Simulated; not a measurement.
# Bilayer H-MoWS4: surface electronic structure, part 3 of 4

Wanted: the bands by layer, the work function or ionisation potential, and valence spectra of bilayer H-MoWS4. Spin–orbit coupling is left out of the bands unless a step names it.

DFT, PBEsol, plane-wave PAW, default files, scalar-relativistic.

So far, gap on the k-mesh (eV): step 3 (relaxation) 1.08.

## 4. Layer-resolved bands, DOS and potential (continued)

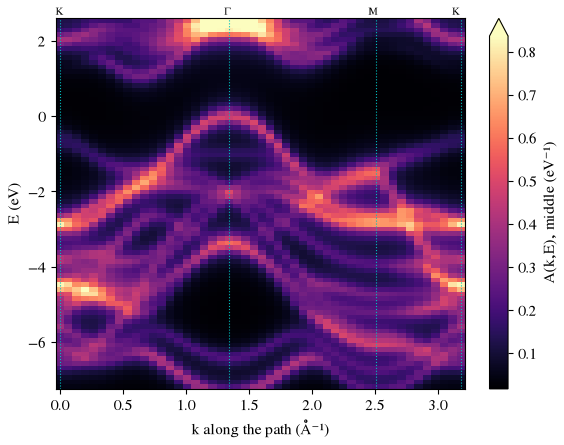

A(k,E), middle over k along the path and E. Zero: valence-band maximum.

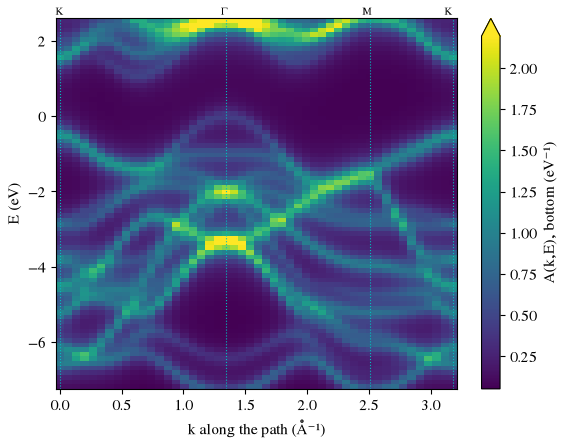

A(k,E), bottom over k along the path and E. Zero: valence-band maximum.

Peaks of A(k,E) at the labelled points: for each region the eleven nearest the zero at most, each over 6 % of that point's highest, and the highest may be left out; weight and spread sum the levels within three half widths or 0.3 eV, so near peaks share levels. Peaks of the spectral function, the first 40 of 87 rows:

| point | weight on | E (eV) | A (1/eV) | weight near the peak | rms spread of levels (eV) |
| --- | --- | --- | --- | --- | --- |
| K | total | -4.52 | 3.92 | 3 | 0.203 |
| K | total | -3.8 | 3.554 | 2 | 0.044 |
| K | total | -2.86 | 3.463 | 2 | 0.002 |
| K | total | -0.66 | 2.45 | 2 | 0.121 |
| K | total | -0.56 | 2.45 | 2 | 0.121 |
| K | total | 1.24 | 2.215 | 2 | 0.177 |
| K | total | 1.56 | 2.366 | 3 | 0.334 |
| K | total | 2.02 | 2.146 | 2 | 0.231 |
| K | top | -6.38 | 0.897 | 0.545 | 0.073 |
| K | top | -5.6 | 0.886 | 0.538 | 0.157 |
| K | top | -4.92 | 1.102 | 1.156 | 0.261 |
| K | top | -4.5 | 1.162 | 1.051 | 0.219 |
| K | top | -3.78 | 1.237 | 0.714 | 0.044 |
| K | top | -2.86 | 0.954 | 0.539 | 0.001 |
| K | top | -0.72 | 1.215 | 0.806 | 0.084 |
| K | top | 1.22 | 1.255 | 0.738 | 0.003 |
| K | top | 2.02 | 0.813 | 0.418 | 0.004 |
| K | middle | -5.6 | 0.386 | 0.399 | 0.342 |
| K | middle | -5.24 | 0.349 | 0.359 | 0.278 |
| K | middle | -4.5 | 0.835 | 0.568 | 0.159 |
| K | middle | -3.8 | 0.437 | 0.219 | 0.044 |
| K | middle | -2.86 | 0.817 | 0.492 | 0.002 |
| K | middle | -0.7 | 0.152 | 0.113 | 0.12 |
| K | middle | 2.02 | 0.395 | 0.238 | 0.069 |
| K | bottom | -6.56 | 0.933 | 1.008 | 0.222 |
| K | bottom | -6.14 | 1.004 | 1.028 | 0.243 |
| K | bottom | -5.24 | 1.022 | 0.61 | 0.124 |
| K | bottom | -4.52 | 1.228 | 0.741 | 0.128 |
| K | bottom | -3.8 | 1.052 | 0.597 | 0.044 |
| K | bottom | -2.86 | 0.822 | 0.464 | 0.001 |
| K | bottom | -0.5 | 1.177 | 0.778 | 0.081 |
| K | bottom | 1.56 | 1.277 | 0.908 | 0.175 |
| Γ | total | -6.42 | 1.718 | 1 | 0 |
| Γ | total | -3.32 | 7.967 | 5 | 0.034 |
| Γ | total | -2.06 | 7.715 | 5 | 0.054 |
| Γ | total | -1 | 2.032 | 1 | 0 |
| Γ | total | 0 | 1.841 | 1 | 0 |
| Γ | total | 2.54 | 8.636 | 8 | 0.177 |
| Γ | top | -6.42 | 0.887 | 0.54 | 0 |
| Γ | top | -3.3 | 2.766 | 1.73 | 0.033 |

The DOS has structure finer than the step of the table below, so its rows give means over 1 eV, whole bins alone (the curve runs from -17.4 to 2.35 eV). Peaks (eV: height): total -13.0: 8.34, -3.9: 7.79, -2.7: 7.69, 2.2: 8.46; S 3p -6.0: 3.46, -4.6: 3.75, -3.9: 4.78, -2.6: 4.97; Mo 4d -3.9: 1.56, -2.7: 1.16, -1.5: 1.85, 2.1: 2.84; W 5d -6.5: 1.04, -3.9: 1.09, -2.7: 1.18, -1.4: 1.62; S 3s -13.0: 6.58.

* holds the states left over by the projection beside any projected weight of its own, shared among the starred shells. DOS against E, zero at the valence-band maximum; means over each step; 7 of 9 lines; values in states/eV/cell:

| E (eV) | total | S 3p | Mo 4d | W 5d | S 3s | Mo 5p* | W 6p* |
| --- | --- | --- | --- | --- | --- | --- | --- |
| -16 | 0.0379 | 9.1e-4 | 2.2e-5 | 7.9e-5 | 0.0211 | 5.1e-6 | 4.2e-5 |
| -15 | 0.701 | 0.0280 | 0.00244 | 0.00592 | 0.412 | 0.00116 | 0.00265 |
| -14 | 1.83 | 0.0913 | 0.0325 | 0.0630 | 1.36 | 0.00966 | 0.0124 |
| -13 | 5.40 | 0.151 | 0.403 | 0.388 | 4.28 | 0.0293 | 0.0202 |
| -12 | 0.0308 | 4.6e-4 | 0.00503 | 2.3e-4 | 0.0247 | 2.5e-4 | 6.9e-6 |
| -11 | 0 | 0 | 0 | 0 | 0 | 0 | 0 |
| -10 | 0 | 0 | 0 | 0 | 0 | 0 | 0 |
| -9 | 0 | 0 | 0 | 0 | 0 | 0 | 0 |
| -8 | 0.00443 | 0.00268 | 1.6e-4 | 8.8e-4 | 3.0e-4 | 2.7e-5 | 3.3e-5 |
| -7 | 1.69 | 1.05 | 0.109 | 0.317 | 0.0657 | 0.0120 | 0.0153 |
| -6 | 4.27 | 2.66 | 0.761 | 0.553 | 0.114 | 0.0370 | 0.0330 |
| -5 | 4.13 | 2.48 | 0.540 | 0.613 | 0.281 | 0.0418 | 0.0434 |
| -4 | 5.08 | 3.09 | 0.918 | 0.755 | 0.169 | 0.0498 | 0.0462 |
| -3 | 4.71 | 2.89 | 0.804 | 0.764 | 0.133 | 0.0507 | 0.0515 |
| -2 | 4.78 | 3.31 | 0.678 | 0.544 | 0.0953 | 0.0640 | 0.0609 |
| -1 | 3.20 | 1.14 | 0.950 | 0.951 | 0.0477 | 0.0402 | 0.0392 |
| 0 | 0.133 | 0.0546 | 0.0249 | 0.0437 | 0.00689 | 0.00122 | 0.00121 |
| 1 | 0.941 | 0.318 | 0.425 | 0.125 | 0.0186 | 0.0218 | 0.0215 |

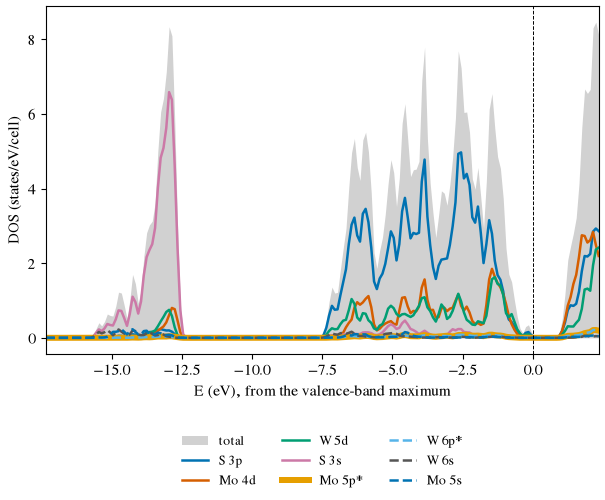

DOS, plotted against E.

This run's widths, added to any smearing of the DOS itself: Gaussian 0.35 eV, Lorentzian 0.2 eV plus 0.03 an eV of depth. Intensity against binding energy, zero at the valence-band maximum; values in % of the maximum within 13 eV:

| binding energy (eV) | 21.2 eV | 60 eV | 1486.7 eV | 8047.8 eV | 9251.7 eV |
| --- | --- | --- | --- | --- | --- |
| 0.0 | 6.60 | 6.42 | 5.82 | 3.78 | 3.59 |
| 2.5 | 81.1 | 99.1 | 69.7 | 37.4 | 35.3 |
| 5.0 | 56.3 | 66.8 | 53.9 | 35.1 | 33.8 |
| 7.5 | 7.63 | 8.85 | 8.19 | 6.12 | 5.97 |
| 10.0 | 0.797 | 2.16 | 2.39 | 2.14 | 2.13 |
| 12.5 | - | 41.0 | 50.9 | 49.3 | 49.3 |
| 15.0 | - | 8.96 | 14.1 | 17.0 | 17.4 |

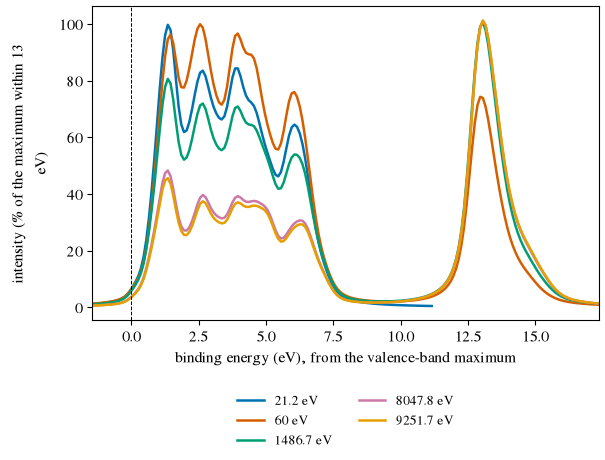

Intensity against binding energy.

Maxima picked by a test of local sharpness, so broad peaks and shoulders can be missing; peaks within 0.45 eV of a curve's cut are left out. Valence peaks, by row:

| photon energy (eV) | binding energy (eV) | height (% of the maximum within 13 eV) | main shell | its share (%) |
| --- | --- | --- | --- | --- |
| 21.2 | 6.08 | 64.53 | Mo 4d | 48.14 |
| 21.2 | 3.88 | 84.78 | Mo 4d | 48.02 |
| 21.2 | 2.63 | 83.72 | Mo 4d | 43.15 |
| 21.2 | 1.38 | 100 | Mo 4d | 53.84 |
| 60 | 12.98 | 74.62 | S 3s | 76.92 |
| 60 | 6.03 | 76.19 | S 3p | 55.47 |
| 60 | 3.93 | 96.88 | S 3p | 52.58 |
| 60 | 2.58 | 100 | S 3p | 58.02 |
| 60 | 1.43 | 96.5 | S 3p | 39.06 |
| 1487 | 13.03 | 100.7 | S 3s | 81.77 |
| 1487 | 6.08 | 54.09 | Mo 4d | 31.63 |
| 1487 | 3.93 | 71.09 | W 5d | 34.33 |
| 1487 | 2.63 | 72.12 | W 5d | 33.48 |
| 1487 | 1.38 | 80.84 | W 5d | 43.31 |
| 8048 | 13.08 | 101.2 | S 3s | 86.44 |
| 8048 | 6.28 | 30.77 | W 5d | 59.99 |
| 8048 | 4.58 | 37.59 | W 5d | 52.72 |
| 8048 | 3.93 | 39.27 | W 5d | 63.54 |
| 8048 | 2.68 | 39.69 | W 5d | 62.69 |
| 8048 | 1.33 | 48.46 | W 5d | 75.02 |
| 9252 | 13.08 | 101.3 | S 3s | 86.88 |
| 9252 | 6.28 | 29.4 | W 5d | 59.99 |
| 9252 | 4.58 | 35.97 | W 5d | 52.64 |
| 9252 | 3.98 | 37.1 | W 5d | 63.75 |
| 9252 | 2.68 | 37.49 | W 5d | 63.4 |
| 9252 | 1.33 | 45.76 | W 5d | 75.91 |

The planar mean, electrostatic potential oscillates, so the rows of the table below give means over windows of 1.92 Å about each position, cut where the curve ends. Its maxima inside the range that stand out by 2 % of the span (Å: eV): 8.5: -7.37, 10.3: -7.43, 12.3: 3.91, 14.4: -7.16, 16.1: -7.13. Its minima: 7.9: -9.04, 9.4: -18.7, 10.8: -9.06, 13.8: -9.00, 15.2: -19.7, 16.7: -8.98.

From the valence-band maximum. Table of planar mean, electrostatic potential by z; means over each step:

| z (Å) | planar mean, electrostatic potential (eV) |
| --- | --- |
| 0.96 | 5.22 |
| 2.88 | 5.21 |
| 4.80 | 5.19 |
| 6.72 | 1.06 |
| 8.64 | -11.9 |
| 10.56 | -9.23 |
| 12.48 | 0.498 |
| 14.40 | -11.5 |
| 16.32 | -10.0 |
| 18.24 | 3.23 |
| 20.16 | 5.26 |
| 22.08 | 5.26 |
| 24.00 | 5.25 |

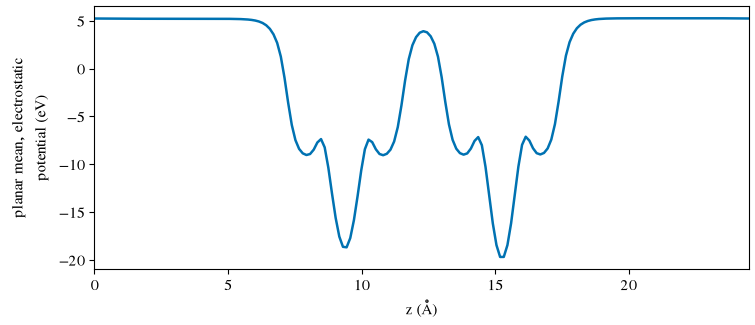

Planar mean, electrostatic potential, plotted against z.

The intensity has structure finer than the step of the table below, so its rows give means over 1 eV, whole bins alone (the curve runs from -17.4 to 1.45 eV). Peaks (eV: height): S K-beta -2.5: 100.0; S K-beta, E along x -3.9: 92.2; S K-beta, E along y -3.9: 92.2; S K-beta, E along z -4.6: 95.7, -2.4: 124; S L2,3 -13.2: 99.7.

Shapes are the site's partial DOS without matrix elements, which overweights lines from ligand s bands. The intensity by emission energy less the core level's binding energy, zero at the valence-band maximum; means over each step; values in % of the unpolarised maximum:

| emission energy less the core level's binding energy (eV) | S K-beta | S K-beta, E along x | S K-beta, E along y | S K-beta, E along z | S L2,3 | Mo L-beta2 | W L-beta5 |
| --- | --- | --- | --- | --- | --- | --- | --- |
| -16 | 0.834 | 0.775 | 0.775 | 0.953 | 4.20 | 4.03 | 12.5 |
| -15 | 1.66 | 1.54 | 1.54 | 1.91 | 15.8 | 6.94 | 16.3 |
| -14 | 3.14 | 2.99 | 2.99 | 3.45 | 50.0 | 13.3 | 20.4 |
| -13 | 3.62 | 3.29 | 3.29 | 4.30 | 87.5 | 19.4 | 23.3 |
| -12 | 2.09 | 1.92 | 1.92 | 2.43 | 22.6 | 15.1 | 24.4 |
| -11 | 1.83 | 1.81 | 1.81 | 1.87 | 3.47 | 9.84 | 25.5 |
| -10 | 2.46 | 2.50 | 2.50 | 2.39 | 1.46 | 9.18 | 28.9 |
| -9 | 4.17 | 4.30 | 4.30 | 3.92 | 0.866 | 11.9 | 36.0 |
| -8 | 10.9 | 11.3 | 11.3 | 9.88 | 0.849 | 20.1 | 47.6 |
| -7 | 38.1 | 41.3 | 41.3 | 31.8 | 2.33 | 40.3 | 62.6 |
| -6 | 67.9 | 73.3 | 73.3 | 57.0 | 4.13 | 66.0 | 77.9 |
| -5 | 77.6 | 73.4 | 73.4 | 85.9 | 7.66 | 82.3 | 90.2 |
| -4 | 87.6 | 89.1 | 89.1 | 84.5 | 5.71 | 96.7 | 97.9 |
| -3 | 91.5 | 87.8 | 87.8 | 99.0 | 4.25 | 99.4 | 99.5 |
| -2 | 88.5 | 76.5 | 76.5 | 112 | 3.44 | 96.6 | 94.0 |
| -1 | 43.1 | 36.7 | 36.7 | 55.7 | 1.59 | 78.3 | 80.6 |
| 0 | 11.6 | 9.72 | 9.72 | 15.4 | 0.419 | 39.7 | 61.8 |

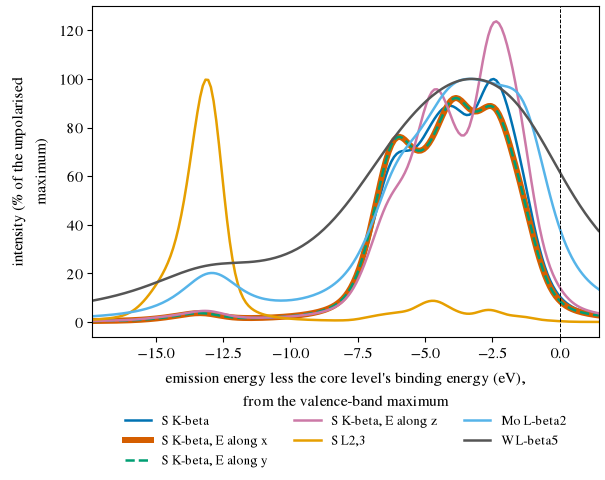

Intensity, plotted against emission energy less the core level's binding energy.

Sums over each group's atoms; left-over states aren't shared out by site. Site centres, by row:

| group | element | shell | occupied states | centre of occupied part (eV) | centre up to the window's top (eV) |
| --- | --- | --- | --- | --- | --- |
| layer 1 | S | 3s | 1.745 | -12.11 | -11.78 |
| layer 1 | S | 3p | 4.217 | -3.872 | -2.973 |
| layer 2 | Mo | 5s | 0.5221 | -10.41 | -9.348 |
| layer 2 | Mo | 4d | 5.227 | -4.245 | -2.15 |
| layer 3 | S | 3s | 1.747 | -12.12 | -11.76 |
| layer 3 | S | 3p | 4.216 | -3.992 | -3.134 |
| other layers | S | 3s | 3.523 | -12.21 | -12.04 |
| other layers | S | 3p | 8.514 | -4.108 | -3.532 |
| other layers | W | 6s | 0.6102 | -10.07 | -9.388 |
| other layers | W | 5d | 5 | -4.407 | -2.932 |

The spectra weight each projected shell by its atomic cross section (Dirac–Hartree–Slater) and angular factor, for unpolarised light with the analyser at 54.7° from the beam. Broadening, on top of any smearing of the DOS itself: a Gaussian of 0.35 eV and a Lorentzian of 0.2 eV plus 0.03 times the binding energy (full widths), Fermi edge at 300 K. Each atom is damped by exp[−depth/(λ cos θ)], θ = 0° from the normal, λ from the universal curve. Curves are cut 10 eV under the photon energy, above any shell that the free atom's threshold puts out of reach, or at the lower edge of the window: 11.2 eV at 21.2 eV, 17.4 eV at 60 eV, 17.4 eV at 1486.7 eV, 17.4 eV at 8047.8 eV and 17.4 eV at 9251.7 eV. A star in tables and legends marks shells that hold the states left over by the projection (1.2 % of the filled ones), a stand-in for orbitals that the files don't project on. Dipole terms alone, which is rough above 3 keV; no background, satellites or final-state effects.

Share of each shell in the spectrum's area (%), by photon energy:

| shell | 21.2 eV | 60 eV | 1486.7 eV | 8047.8 eV | 9251.7 eV |
| --- | --- | --- | --- | --- | --- |
| S 3s | 0.0 | 18.4 | 30.2 | 44.2 | 45.6 |
| S 3p | 27.1 | 41.9 | 19.0 | 6.0 | 5.5 |
| Mo 5s | 0.0 | 0.2 | 0.6 | 1.8 | 2.0 |
| Mo 4d | 45.9 | 24.8 | 22.0 | 5.9 | 5.2 |
| W 6s | 0.0 | 0.0 | 0.6 | 3.0 | 3.4 |
| W 5d | 26.8 | 14.6 | 27.4 | 38.5 | 37.7 |

Regions along c: top from 14.8 to 21.1 Å, middle from 11.2 to 13.5 Å, bottom from 3.5 to 9.8 Å. The middle region lies between layers and holds no atom.

States with weight above 0.08 nearest the zero at K of the zone, within the window kept, -7.4 to 2.6 eV (levels that the program groups as degenerate share a row):

| E (eV) | weight, total | weight, top | weight, middle | weight, bottom |
| --- | --- | --- | --- | --- |
| -4.48 | 1.00 | 0.38 | 0.25 | 0.21 |
| -3.83 | 1.00 | 0.34 | 0.11 | 0.32 |
| -3.74 | 1.00 | 0.38 | 0.11 | 0.28 |
| -2.86 | 1.00 | 0.06 | 0.25 | 0.42 |
| -2.85 | 1.00 | 0.48 | 0.24 | 0.04 |
| -0.73 | 1.00 | 0.69 | 0.06 | 0.10 |
| -0.49 | 1.00 | 0.11 | 0.05 | 0.68 |
| 1.21 | 1.00 | 0.74 | 0.01 | 0.00 |
| 1.56 | 1.00 | 0.00 | 0.01 | 0.75 |
| 2.03 | 1.00 | 0.42 | 0.23 | 0.16 |

States with weight above 0.08 nearest the zero at Γ of the zone, within the window kept, -7.4 to 2.6 eV (levels that the program groups as degenerate share a row):

| E (eV) | weight, total | weight, top | weight, middle | weight, bottom |
| --- | --- | --- | --- | --- |
| -3.33 | 2.00 | 0.05 | 0.06 | 1.39 |
| -3.30 | 2.00 | 1.43 | 0.05 | 0.05 |
| -2.12 | 2.00 | 1.15 | 0.09 | 0.06 |
| -2.02 | 1.00 | 0.36 | 0.13 | 0.32 |
| -2.01 | 2.00 | 0.06 | 0.10 | 1.10 |
| -1.00 | 1.00 | 0.39 | 0.07 | 0.33 |
| 0.00 | 1.00 | 0.18 | 0.30 | 0.23 |
| 2.25 | 2.00 | 1.05 | 0.26 | 0.02 |
| 2.47 | 2.00 | 1.01 | 0.28 | 0.25 |
| 2.57 | 2.00 | 0.25 | 0.15 | 1.05 |

States with weight above 0.08 nearest the zero at M of the zone, within the window kept, -7.4 to 2.6 eV (levels that the program groups as degenerate share a row):

| E (eV) | weight, total | weight, top | weight, middle | weight, bottom |
| --- | --- | --- | --- | --- |
| -3.89 | 1.00 | 0.43 | 0.05 | 0.16 |
| -2.86 | 1.00 | 0.17 | 0.31 | 0.32 |
| -2.63 | 1.00 | 0.36 | 0.21 | 0.21 |
| -1.69 | 1.00 | 0.15 | 0.13 | 0.40 |
| -1.53 | 1.00 | 0.11 | 0.11 | 0.58 |
| -1.48 | 1.00 | 0.40 | 0.10 | 0.14 |
| -1.37 | 1.00 | 0.58 | 0.11 | 0.09 |
| 1.80 | 1.00 | 0.88 | 0.02 | 0.00 |
| 2.28 | 1.00 | 0.73 | 0.06 | 0.02 |
| 2.64 | 1.00 | 0.00 | 0.02 | 0.86 |

The largest force component on a free atom is 0.101 eV/Å. The relaxation held a dispersion term that this run leaves out, so the two needn't agree; the term doesn't enter the levels.

The run (SCF, states at listed k-points, fields at the nuclei and DOS, PBEsol, MoWS4, 6 atoms, k-mesh 12×12×1, cutoff 420 eV) took 4.3 min on 2 threads of Arm Neoverse N1, overloaded host.

(Part 3 of 4 ends here.)

[Hosts, paths, dates, database ids (printed as entryN), source tags and the programs' standing remarks are cut or masked in the printed files.]

[Maps of the electrostatic potential energy from the program leave out the sawtooth potential of an applied field or a dipole correction, so their vacuum need not be flat; work functions include it.]
